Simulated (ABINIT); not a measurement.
# Electron bands of BaH₂

BaH₂ (space group P6₃/mmc, No. 194), a = 4.462 Å and c = 6.055 Å. The bands below were computed with PBEsol in ABINIT (a plane-wave cutoff of 871 eV). Dots are the computed points. Zero is the top of the valence band.

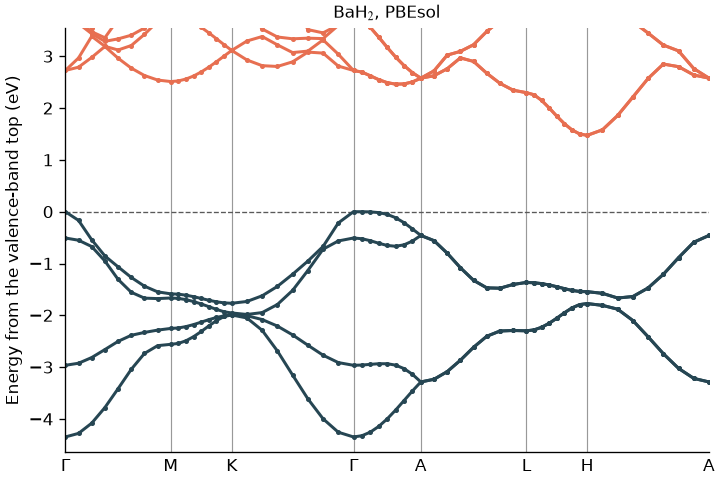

On the lines shown, the highest filled state is at Γ, the lowest empty one at H. That makes an indirect gap of 1.47 eV. Vertical transitions start at 2.54 eV, between Γ and A (about 50 % of the way from Γ). The uppermost set of filled bands, four in number, spans 4.3 eV on these lines. Gaps from PBEsol tend to fall short of measured ones, often by a third or more. The run leaves out spin–orbit coupling, which splits some of these bands by up to a few tenths of an eV.

Measured cost of this study's runs, whether or not they are used above (ABINIT, PBEsol, BaH2, 6 atoms, cutoff 32 Ha), all on 8 MPI ranks of Arm Neoverse N1, shared host:

| run | k-mesh | wall time |
| --- | --- | --- |
| SCF | 6×6×4 | 26 s |
| bands | – | 38 s |

Each time is that of one step. Some steps read the files of earlier runs, which need not all be listed here.
